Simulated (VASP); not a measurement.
**ZnAu: formation energy of a vacancy on the Au site**

Aim: the formation energy and local structure of a vacancy on the Au site in ZnAu. The start is a cell from a database of measured crystal structures.

Main program and level: VASP 6.6.1; SCAN; plane waves and PAW (Au, Zn), in the first sound run; inputs show where later runs differ.

## 1. The host crystal

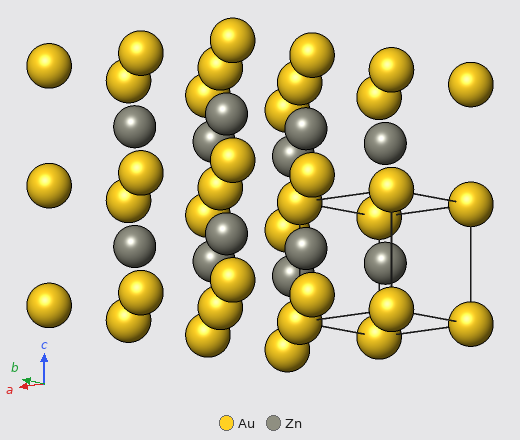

Start, viewed from a free direction; gold yellow, zinc grey. 2×3×2 cells are drawn. Some periodic images of atoms are drawn too.

Coordinates:

```cif
data_structure
_symmetry_space_group_name_H-M 'P 1'
_symmetry_Int_Tables_number 1
_cell_length_a 3.1470
_cell_length_b 3.1470
_cell_length_c 3.1470
_cell_angle_alpha 90.000
_cell_angle_beta 90.000
_cell_angle_gamma 90.000
_cell_volume 31.17
loop_
_atom_site_label
_atom_site_type_symbol
_atom_site_fract_x
_atom_site_fract_y
_atom_site_fract_z
_atom_site_occupancy
Au1 Au 0.00000 0.00000 0.00000 1
Zn2 Zn 0.50000 0.50000 0.50000 1
```

## 2. The host at zero pressure

The later steps need the crystal at this functional's own lattice; a raised cutoff keeps the stress reliable while the cell changes.

The input, INCAR:

```
SYSTEM = ZnAu
PREC = Accurate
ENCUT = 360
EDIFF = 1E-06
NELM = 120
ISMEAR = 1
SIGMA = 0.15
LREAL = .FALSE.
ALGO = Normal
METAGGA = SCAN
LASPH = .TRUE.
NBANDS = 17
LORBIT = 11
LWAVE = .FALSE.
LCHARG = .FALSE.
KPAR = 4
IBRION = 2
NSW = 40
ISIF = 3
EDIFFG = -0.02
POTIM = 0.4
```

The input, POSCAR:

```
ZnAu
1.0
    3.1470000000      0.0000000000      0.0000000000
    0.0000000000      3.1470000000      0.0000000000
    0.0000000000      0.0000000000      3.1470000000
Au Zn
1 1
Direct
    0.0000000000      0.0000000000      0.0000000000
    0.5000000000      0.5000000000      0.5000000000
```

The input, KPOINTS:

```
Automatic mesh
0
Gamma
10 10 10
0 0 0
```

PAW data sets: Au and Zn (PBE family, release 64).

Run with:

```console
> mpirun -np 4 vasp_std
```

What it wrote:

```text
[banner, memory and clock lines left out]
running    4 mpi-ranks, on    1 nodes
 distrk:  each k-point on    1 cores,    4 groups
 distr:  one band on    1 cores,    1 groups

 POSCAR found type information on POSCAR AuZn
 POSCAR found :  2 types and       2 ions
|                                                                             |
|               ----> ADVICE to this user running VASP <----                  |
|                                                                             |
|     You enforced a specific xc type in the INCAR file but a different       |
|     [... a line on the potential file left out ...]
|     I HOPE YOU KNOW WHAT YOU ARE DOING!                                     |
|                                                                             |

 LDA part: xc-table for (None), standard interpolation
 POSCAR, INCAR and KPOINTS ok, starting setup
 FFT: planning ... GRIDC
 FFT: planning ... GRID_SOFT
 FFT: planning ... GRID
 WAVECAR not read
 entering main loop
       N       E                     dE             d eps       ncg     rms          rms(c)
DAV:   1     0.210294987270E+02    0.21029E+02   -0.97132E+03  1976   0.140E+03
DAV:   2    -0.861964381602E+02   -0.10723E+03   -0.10298E+03  1994   0.273E+02
DAV:   3    -0.898491594106E+02   -0.36527E+01   -0.36359E+01  2070   0.599E+01
DAV:   4    -0.898734835904E+02   -0.24324E-01   -0.24320E-01  2274   0.434E+00
DAV:   5    -0.898736711143E+02   -0.18752E-03   -0.18752E-03  2078   0.384E-01    0.977E+00
DAV:   6    -0.832142796428E+02    0.66594E+01   -0.74991E+00  1971   0.286E+01    0.612E+00
DAV:   7    -0.831832459002E+02    0.31034E-01   -0.32498E-01  1960   0.861E+00    0.352E+00
DAV:   8    -0.832024905714E+02   -0.19245E-01   -0.83859E-02  2021   0.303E+00    0.443E-01
DAV:   9    -0.832005970814E+02    0.18935E-02   -0.86513E-03  2261   0.111E+00    0.169E-01
DAV:  10    -0.832012094204E+02   -0.61234E-03   -0.25495E-03  2010   0.510E-01    0.531E-02
DAV:  11    -0.832013990657E+02   -0.18965E-03   -0.17491E-04  2016   0.126E-01    0.198E-02
DAV:  12    -0.832014099258E+02   -0.10860E-04   -0.25580E-05  2215   0.542E-02    0.368E-03
DAV:  13    -0.832014079119E+02    0.20139E-05   -0.86158E-07  1498   0.136E-02    0.294E-03
DAV:  14    -0.832014019318E+02    0.59801E-05   -0.70801E-07   989   0.105E-02    0.603E-04
DAV:  15    -0.832014028534E+02   -0.92159E-06   -0.83074E-08   993   0.342E-03
   1 F= -.83201403E+02 E0= -.83201188E+02  d E =-.832014E+02
 curvature:   0.00 expect dE= 0.000E+00 dE for cont linesearch  0.000E+00
 trial: gam= 0.00000 g(F)=  0.000E+00 g(S)=  0.308E-01 ort = 0.000E+00 (trialstep = 0.100E+01)
 search vector abs. value=  0.308E-01
 bond charge predicted
       N       E                     dE             d eps       ncg     rms          rms(c)
DAV:   1    -0.837122835648E+02   -0.51088E+00   -0.65573E+00  2029   0.450E+01    0.476E+00
DAV:   2    -0.832417307406E+02    0.47055E+00   -0.12941E+00  2254   0.298E+01    0.150E+00
DAV:   3    -0.832177980974E+02    0.23933E-01   -0.48991E-02  1918   0.242E+00    0.908E-01
DAV:   4    -0.832091544143E+02    0.86437E-02   -0.26181E-03  2697   0.207E+00    0.349E-01
DAV:   5    -0.832081483493E+02    0.10061E-02   -0.17886E-03  2145   0.448E-01    0.442E-02
DAV:   6    -0.832081319682E+02    0.16381E-04   -0.14791E-04  2149   0.135E-01    0.241E-02
DAV:   7    -0.832080955753E+02    0.36393E-04   -0.12211E-05  2215   0.822E-02    0.840E-03
DAV:   8    -0.832080868710E+02    0.87043E-05   -0.48035E-06  2060   0.214E-02    0.212E-03
DAV:   9    -0.832080884120E+02   -0.15410E-05   -0.24913E-07  1005   0.562E-03    0.697E-04
DAV:  10    -0.832080887527E+02   -0.34069E-06   -0.32266E-08   985   0.461E-03
   2 F= -.83208089E+02 E0= -.83207813E+02  d E =-.668590E-02
[...]
3 F= -.83211174E+02 E0= -.83210913E+02  d E =-.977124E-02
 curvature:  -0.33 expect dE=-0.336E-04 dE for cont linesearch -0.336E-04
 ZBRENT: interpolating
 opt :   0.6019  next Energy=   -83.211205 (dE=-0.980E-02)
 bond charge predicted
       N       E                     dE             d eps       ncg     rms          rms(c)
DAV:   1    -0.832117725958E+02   -0.59774E-03   -0.77651E-03  1998   0.162E+00    0.159E-01
DAV:   2    -0.832112136422E+02    0.55895E-03   -0.14199E-03  2298   0.898E-01    0.555E-02
DAV:   3    -0.832111948782E+02    0.18764E-04   -0.50219E-05  1972   0.662E-02    0.337E-02
DAV:   4    -0.832111787810E+02    0.16097E-04   -0.38798E-06  2299   0.527E-02    0.751E-03
DAV:   5    -0.832111799643E+02   -0.11833E-05   -0.23749E-06  1387   0.154E-02    0.153E-03
DAV:   6    -0.832111821193E+02   -0.21550E-05   -0.68785E-08   966   0.348E-03    0.390E-04
DAV:   7    -0.832111830753E+02   -0.95602E-06   -0.29869E-08   964   0.215E-03
   4 F= -.83211183E+02 E0= -.83210924E+02  d E =-.978022E-02
 curvature:  -0.30 expect dE=-0.580E-07 dE for cont linesearch -0.580E-07
 trial: gam= 0.00000 g(F)=  0.409E-64 g(S)=  0.193E-06 ort =-0.770E-04 (trialstep = 0.920E+00)
 search vector abs. value=  0.193E-06
 reached required accuracy - stopping structural energy minimisation
```

Run time: 33 s. Hardware: 4 MPI ranks of AMD EPYC 9R45, shared host; peak memory 0.51 GiB; 1.9 min of CPU time.

The logs omit lines about the potential files and the build; timing stands in the text.

From OUTCAR (step 2):

```text
ion  position               nearest neighbor table
   1  0.000  0.000  0.000-   2 2.73   2 2.73   2 2.73   2 2.73   2 2.73   2 2.73   2 2.73   2 2.73

  LATTYP: Found a simple cubic cell.
 ALAT       =     3.1470000000

 Subroutine GETGRP returns: Found 48 space group operations
 (whereof 48 operations were pure point group operations)

The static configuration has the point symmetry O_h .

 Found     56 irreducible k-points:

   k-points           NKPTS =     56   k-points in BZ     NKDIM =     56   number of bands    NBANDS=     17

   dimension x,y,z NGX =    20 NGY =   20 NGZ =   20
   dimension x,y,z NGXF=    40 NGYF=   40 NGZF=   40

   ENCUT  =  360.0 eV  26.46 Ry    5.14 a.u.   4.87  4.87  4.87*2*pi/ulx,y,z

   NELECT =      23.0000    total number of electrons

 k-points in reciprocal lattice and weights: Automatic mesh
   0.00000000  0.00000000  0.00000000       0.001
   0.10000000  0.00000000  0.00000000       0.006
   0.20000000  0.00000000  0.00000000       0.006
   0.30000000  0.00000000  0.00000000       0.006
   0.40000000  0.00000000  0.00000000       0.006
   0.50000000  0.00000000  0.00000000       0.003
   0.10000000  0.10000000  0.00000000       0.012
   0.20000000  0.10000000  0.00000000       0.024
   0.30000000  0.10000000  0.00000000       0.024
[...]
0.50000000  0.50000000  0.40000000       0.006
   0.50000000  0.50000000  0.50000000       0.001

 average (electrostatic) potential at core
       1 -71.8327       2 -38.2152

 E-fermi :   7.1888

 k-point     1 :       0.0000    0.0000    0.0000
  band No.  band energies     occupation
    ...
      7       1.3627      2.00000
      8       1.3627      2.00000
      9       3.2347      2.00000
     10       3.2347      2.00000
     11       3.2347      2.00000
     12      12.3450      0.00000
     13      12.3450      0.00000
     14      12.3450      0.00000
     15      16.8270      0.00000
     16      20.1072      0.00000
    ...

 k-point     2 :       0.1000    0.0000    0.0000
  band No.  band energies     occupation
    ...
      7       1.3296      2.00000
      8       1.4117      2.00000
      9       3.0859      2.00000
     10       3.0859      2.00000
     11       3.2184      2.00000
     12      11.0382      0.00000
     13      12.7054      0.00000
     14      12.7054      0.00000
     15      17.5624      0.00000
     16      19.8876      0.00000
    ...

 k-point     3 :       0.2000    0.0000    0.0000
  band No.  band energies     occupation
    ...
      7       1.2365      2.00000
      8       1.5404      2.00000
      9       2.7258      2.00000
     10       2.7258      2.00000
     11       3.1752      2.00000
     12       8.7823     -0.00000
     13      13.7001      0.00000
     14      13.7001      0.00000
     15      18.1564      0.00000
     16      19.3495      0.00000
    ...

  Total        0.0018242      0.0018242      0.0018242     -0.0000000     -0.0000000      0.0000000
  in kB        0.0961968      0.0961968      0.0961968     -0.0000000     -0.0000000      0.0000000
  external PRESSURE =       0.0961968 kB  Pullay stress =       0.0000000 kB

  energy-cutoff  :      360.00
  volume of cell :       30.38
      direct lattice vectors                 reciprocal lattice vectors
     3.120359570 -0.000000000  0.000000000     0.320475887  0.000000000  0.000000000
    -0.000000000  3.120359570  0.000000000     0.000000000  0.320475887  0.000000000
    -0.000000000 -0.000000000  3.120359570    -0.000000000 -0.000000000  0.320475887

 POSITION                                       TOTAL-FORCE (eV/Angst)
 -----------------------------------------------------------------------------------
      0.00000      0.00000      0.00000         0.000000     -0.000000      0.000000
      1.56018      1.56018      1.56018        -0.000000      0.000000      0.000000
 -----------------------------------------------------------------------------------
    total drift:                               -0.000000      0.000000      0.000000

  FREE ENERGIE OF THE ION-ELECTRON SYSTEM (eV)
  ---------------------------------------------------
  free  energy   TOTEN  =       -83.2111830753 eV

  energy  without entropy=      -83.2104065569  energy(sigma->0) =      -83.21092424

 reached required accuracy - stopping structural energy minimisation

 total charge
# of ion       s       p       d       tot
------------------------------------------
    1        0.661   0.393   8.688   9.742
    2        0.508   0.465   9.788  10.761
--------------------------------------------------
tot          1.169   0.858  18.476  20.503

[... 3 further parts left out ...]
```

This run has no spin polarisation. Its electron count is odd, so without a moment it is a metal by construction. The PAW data sets were made with PBE, which is usual practice but a small mismatch for other functionals. The run keeps the 48 symmetry operations of its start, so it cannot find a distortion of lower symmetry.

Relaxation path:

```tsv
step	energy less that of the first step (eV)	largest force (eV/Å)	pressure (GPa)	volume (Å³)
1	0.0000	0.0000	-3.75	31.17
2	-0.0067	0.0000	1.95	29.87
3	-0.0098	0.0000	0.22	30.34
4	-0.0098	0.0000	0.01	30.38
```

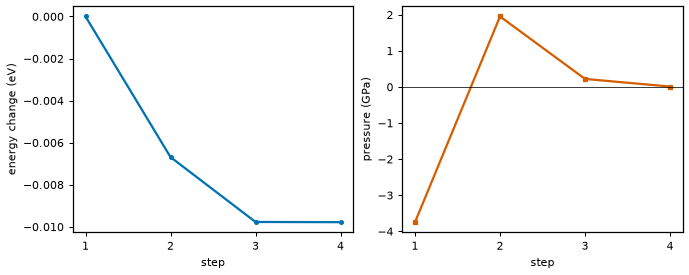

Energy and pressure along the relaxation.

```tsv
conventional cell, symmetrised	before	after	change
a (Å)	3.147	3.120	-0.8 %
b (Å)	3.147	3.120	-0.8 %
c (Å)	3.147	3.120	-0.8 %
volume (Å³/atom)	15.58	15.19	-2.5 %
```

The relaxed structure:

```cif
data_structure
_symmetry_space_group_name_H-M 'P 1'
_symmetry_Int_Tables_number 1
_cell_length_a 3.1204
_cell_length_b 3.1204
_cell_length_c 3.1204
_cell_angle_alpha 90.000
_cell_angle_beta 90.000
_cell_angle_gamma 90.000
_cell_volume 30.38
loop_
_atom_site_label
_atom_site_type_symbol
_atom_site_fract_x
_atom_site_fract_y
_atom_site_fract_z
_atom_site_occupancy
Au1 Au 0.00000 0.00000 0.00000 1
Zn2 Zn 0.50000 0.50000 0.50000 1
```

Numbers from this step:

```yaml
electronic_cycles: 40
electrons: 23
free_energy_toten: -83.2112 eV
energy_at_zero_smearing: -83.2109 eV
fermi_energy: 7.189 eV
metallic: yes
```

The run ended after 4 ionic steps, 0.010 eV below its first step, once forces and stress met EDIFFG = -0.02.

(Continued in part 2 of 4.)

[Lines on the potential files, build, host, timing and source positions are cut from VASP's logs without a mark.]

[Logs are printed without paths, hosts, clocks, repeated set-up lines and the standing remarks that a program may print on its own settings, such as how far it seeks lower states.]

[Hosts, paths, dates, database ids (printed as entryN), source tags and the programs' standing remarks are cut or masked in the printed files.]

[Runs that stopped without an error message from VASP are left out.]

[In band tables of VASP the shares of atoms and orbitals are scaled to a sum of 1 inside the atoms' spheres.]
